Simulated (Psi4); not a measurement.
# C3H6O (oxetane) at CAM-B3LYP/6-31G(d) (spherical functions)

What is the vertical ionisation energy of C3H6O (oxetane) at CAM-B3LYP/6-31G* (spherical functions)? 

The results are computed with Psi4 1.11.

**Measured values to compare with.**

NIST CCCBDB quotes, for the gas: dipole moment 1.94 D.

How close the calculation comes is told below.

**1. The molecule**

C3H6O: 10 atoms, total charge 0, spin state singlet. As SMILES, `C1COC1`. The coordinates come from a PBE0-D4/def2-TZVP relaxation.

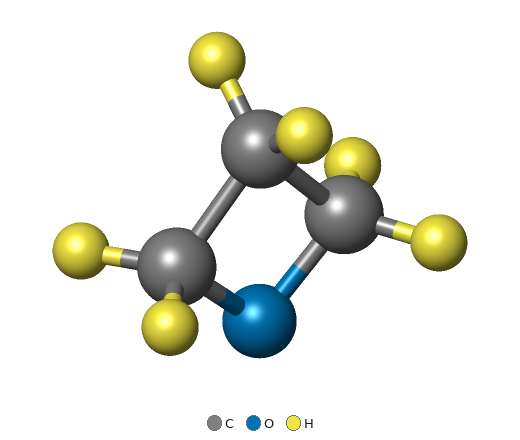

Viewed from a chosen angle; carbon grey, oxygen blue, hydrogen yellow.

**2. Energy and forces at CAM-B3LYP/6-31G(d) (spherical functions)**

Contents of c3h6o.xyz:

```xyz
10
C3H6O
C     -0.599130     0.517750    -0.075190
C     -0.419380    -0.997090     0.061270
O      1.008280    -0.871970     0.109830
C      0.930030     0.555770     0.001820
H     -1.025190     0.851830    -1.020120
H     -1.121860     1.003500     0.747450
H     -0.819130    -1.441330     0.978800
H     -0.745780    -1.595590    -0.795340
H      1.348230     1.052830     0.883310
H      1.443940     0.924300    -0.891830
```

Contents of c3h6o_ase.py:

```python
import numpy as np
from ase.calculators.psi4 import Psi4
from ase.io import read

atoms = read('c3h6o.xyz')
calc = Psi4(atoms=atoms, method='cam-b3lyp', basis='6-31G*', memory='2200MB', num_threads=1, charge=0, multiplicity=1, label='c3h6o')
calc.psi4.set_options({'puream': True, 'e_convergence': 1e-09, 'd_convergence': 1e-08, 'scf_type': 'pk', 'dft_radial_points': 99, 'dft_spherical_points': 590})
atoms.calc = calc

forces = atoms.get_forces()
print(f'energy: {atoms.get_potential_energy():.6f} eV')
print('forces / eV A^-1')
print(np.round(forces, 5))
```

The run is started by

```
$ python c3h6o_ase.py
```

c3h6o.dat:

```text
[...]
  Running in c1 symmetry.
[...]
  Nuclear repulsion =  128.774432063293631
[...]
  Multiplicity = 1
[...]
  Nalpha       = 16
  Nbeta        = 16
[...]
    Number of basis functions: 68
[...]
   @RKS iter   1:  -192.86468668656025   -3.20212e-01   7.70649e-03 DIIS/ADIIS
[...]
   @RKS iter  10:  -193.00375606115773   -7.04858e-12   5.40758e-09 DIIS
[...]
    Orbital Energies [Eh]
    ---------------------
    Doubly Occupied:
       1A    -19.198202     2A    -10.294799     3A    -10.294791
       4A    -10.253672     5A     -1.117225     6A     -0.822218
       7A     -0.767052     8A     -0.631300     9A     -0.571466
      10A     -0.553702    11A     -0.502590    12A     -0.467405
      13A     -0.438445    14A     -0.391662    15A     -0.365256
      16A     -0.303188
[...]
  @RKS Final Energy:  -193.00375606115773
   => Energetics <=
    Nuclear Repulsion Energy =            128.7744320632936308
    One-Electron Energy =                -516.2305152139364282
    Two-Electron Energy =                 214.0742577149196677
    DFT Exchange-Correlation Energy =     -19.6219306254345582
    Empirical Dispersion Energy =           0.0000000000000000
    VV10 Nonlocal Energy =                  0.0000000000000000
    Total Energy =                       -193.0037560611577305
[...]
 Multipole Moments:
 ------------------------------------------------------------------------------------
     Multipole            Electronic (a.u.)      Nuclear  (a.u.)        Total (a.u.)
 ------------------------------------------------------------------------------------
 L = 1.  Multiply by 2.5417464519 to convert [e a0] to [Debye]
 Dipole X            :          1.6361363           -2.2287680           -0.5926317
 Dipole Y            :         -1.4151246            1.9276437            0.5125192
 Dipole Z            :          0.1731647           -0.2378433           -0.0646786
 Magnitude           :                                                    0.7861753
[...]
  -Total Gradient:
     Atom            X                  Y                   Z
    ------   -----------------  -----------------  -----------------
       1        0.001972633797    -0.001712604272     0.000219975555
       2       -0.000024630564     0.002623980053    -0.000230529238
       3       -0.001579780780     0.001365450701    -0.000161167811
       4       -0.002597315577    -0.000345411785    -0.000108143585
       5        0.000813194664    -0.000654244286     0.001325428921
       6        0.000953346922    -0.000869936710    -0.001117060217
       7        0.000740754650     0.000514083666    -0.000629722931
       8        0.000670240424     0.000641372825     0.000618693093
       9       -0.000433847415    -0.000834819351    -0.000582525181
      10       -0.000518224131    -0.000724643386     0.000666976869
[...]
```

On the terminal:

```text
energy: -5251.899710 eV
forces / eV A^-1
[[-0.10144  0.08807 -0.01131]
 [ 0.00127 -0.13493  0.01185]
 [ 0.08124 -0.07021  0.00829]
 [ 0.13356  0.01776  0.00556]
 [-0.04182  0.03364 -0.06816]
 [-0.04902  0.04473  0.05744]
 [-0.03809 -0.02644  0.03238]
 [-0.03447 -0.03298 -0.03181]
 [ 0.02231  0.04293  0.02995]
 [ 0.02665  0.03726 -0.0343 ]]
```

Wall time 16 s (1 thread of Intel Xeon 6975P-C (Granite Rapids), shared host); peak memory 1.3 GiB.

**3. The doublet cation: a single-point energy at UCAM-B3LYP/6-31G(d) (spherical functions)**

Contents of run.py:

```python
import psi4

psi4.set_memory(2200000000)
psi4.set_num_threads(1)
psi4.set_output_file('output.dat', False)

mol = psi4.geometry("""
1 2
C     -1.13219161     0.97840570    -0.14208851
C     -0.79251334    -1.88422702     0.11578352
O      1.90537306    -1.64778449     0.20754862
C      1.75750199     1.05025309     0.00343930
H     -1.93732833     1.60972540    -1.92774741
H     -2.12000815     1.89634017     1.41247579
H     -1.54793136    -2.72371896     1.84966393
H     -1.40931995    -3.01522811    -1.50297478
H      2.54778545     1.98956036     1.66921398
H      2.72865114     1.74667386    -1.68531445
units bohr
symmetry c1
no_reorient
no_com
""")

psi4.set_options({
    'reference': 'uks',
    'puream': True,
    'e_convergence': 1e-09,
    'd_convergence': 1e-08,
    'scf_type': 'pk',
    'dft_radial_points': 99,
    'dft_spherical_points': 590,
    'maxiter': 100,
})

e_tot, wfn = psi4.energy("cam-b3lyp/6-31G*", molecule=mol, return_wfn=True)
psi4.oeprop(wfn, "MULLIKEN_CHARGES", "WIBERG_LOWDIN_INDICES", "DIPOLE")
print(f'cam-b3lyp/6-31G* energy: {e_tot:.10f} Eh')
```

The run is started by

```
$ python run.py
```

output.dat (excerpt; [...] marks lines left out):

```text
[...]
  Running in c1 symmetry.
[...]
  Nuclear repulsion =  128.774432090126879
[...]
  Multiplicity = 2
[...]
  Nalpha       = 16
  Nbeta        = 15
[...]
    Number of basis functions: 68
[...]
   @UKS iter   1:  -192.58907468788999   -4.46000e-02   5.02637e-03 DIIS/ADIIS
[...]
   @UKS iter  15:  -192.65544485288572   -1.27898e-12   8.23716e-09 DIIS
[...]
   @S^2 Observed:                7.546724537E-01
[...]
  @UKS Final Energy:  -192.65544485288572
   => Energetics <=
    Nuclear Repulsion Energy =            128.7744320901268793
    One-Electron Energy =                -507.2504102711508267
    Two-Electron Energy =                 205.1993244683360160
    DFT Exchange-Correlation Energy =     -19.3787911401977979
    Empirical Dispersion Energy =           0.0000000000000000
    VV10 Nonlocal Energy =                  0.0000000000000000
    Total Energy =                       -192.6554448528857222
[...]
 Multipole Moments:
 ------------------------------------------------------------------------------------
     Multipole            Electronic (a.u.)      Nuclear  (a.u.)        Total (a.u.)
 ------------------------------------------------------------------------------------
 L = 1.  Multiply by 2.5417464519 to convert [e a0] to [Debye]
 Dipole X            :        -12.3720880           12.5016155            0.1295276
 Dipole Y            :         10.7006290          -10.8123326           -0.1117036
 Dipole Z            :         -1.3157941            1.3385119            0.0227178
 Magnitude           :                                                    0.1725433
[...]
  Mulliken Charges: (a.u.)
   Center  Symbol    Alpha    Beta     Spin     Total
       1     C     3.19276  3.18720  0.00556 -0.37996
       2     C     3.04057  3.06522 -0.02465 -0.10578
       3     O     4.43762  3.70528  0.73234 -0.14290
       4     C     3.04057  3.06522 -0.02465 -0.10578
       5     H     0.37720  0.36633  0.01087  0.25647
       6     H     0.37668  0.36742  0.00926  0.25590
       7     H     0.38403  0.31013  0.07390  0.30584
       8     H     0.38327  0.31154  0.07174  0.30519
       9     H     0.38403  0.31013  0.07389  0.30584
      10     H     0.38327  0.31154  0.07173  0.30519
[...]
```

On the terminal:

```text
cam-b3lyp/6-31G* energy: -192.6554448529 Eh
```

Run time: 27 s. Hardware: 1 thread of Intel Xeon 6975P-C (Granite Rapids), shared host; peak memory 1.3 GiB.

**4. Outcome**

At CAM-B3LYP/6-31G* (spherical functions):

| quantity | value |
| --- | --- |
| singlet C3H6O: total energy | -193.00376 Eh |
| singlet C3H6O: dipole moment | 2.00 D |
| singlet C3H6O: HOMO energy | -8.25 eV |
| singlet C3H6O: LUMO energy | 3.88 eV |
| singlet C3H6O: HOMO–LUMO gap | 12.13 eV |
| singlet C3H6O: largest force on an atom | 0.135 eV/Å |
| doublet cation: total energy | -192.65544 Eh |
| doublet cation: HOMO energy (highest over α and β) | -17.11 eV |
| doublet cation: LUMO energy (lowest over α and β) | -10.70 eV |
| doublet cation: ⟨S²⟩ | 0.755 |
| vertical ionisation energy (to the doublet cation) | 9.478 eV |

**Reading.** The vertical ionisation energy comes to 9.48 eV (219 kcal/mol). −ε(HOMO) before ionisation, 8.25 eV, is 1.23 eV below this ionisation energy. At CAM-B3LYP/6-31G*: The measured dipole moment is 1.94 D (NIST CCCBDB); the computed value is 0.06 D (3 %) too high. Mulliken charges (doublet cation) run from -0.38 on C1 to +0.31 on H7; they depend strongly on the basis.
